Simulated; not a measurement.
# Structure of VO₂

VO₂, tetragonal, space group P4₂/mnm (No. 136), with a = 4.537 Å and c = 2.800 Å. This is the relaxed structure, by PBEsol.

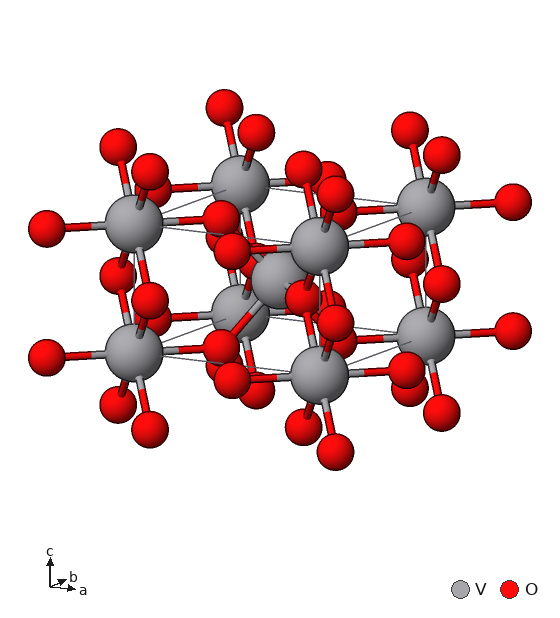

The frame is the conventional cell. Atoms beyond the cell are drawn where they complete the neighbours of those inside.

Each V has six O neighbours, 1.90–1.92 Å away, at the corners of an octahedron. The VO₆ octahedra share edges and corners with one another. Each O is bound to three V. Taken together, the bonds run through the whole crystal in three dimensions.

With 2 formula units in a cell of 57.6 Å³ the density is 4.78 g/cm³.

The run (cell relaxation, PBEsol, spin-polarised, VO2, 6 atoms, k-mesh 8×8×10, cutoff 420 eV) took 41 s on 4 threads of Arm Neoverse V2, shared host.
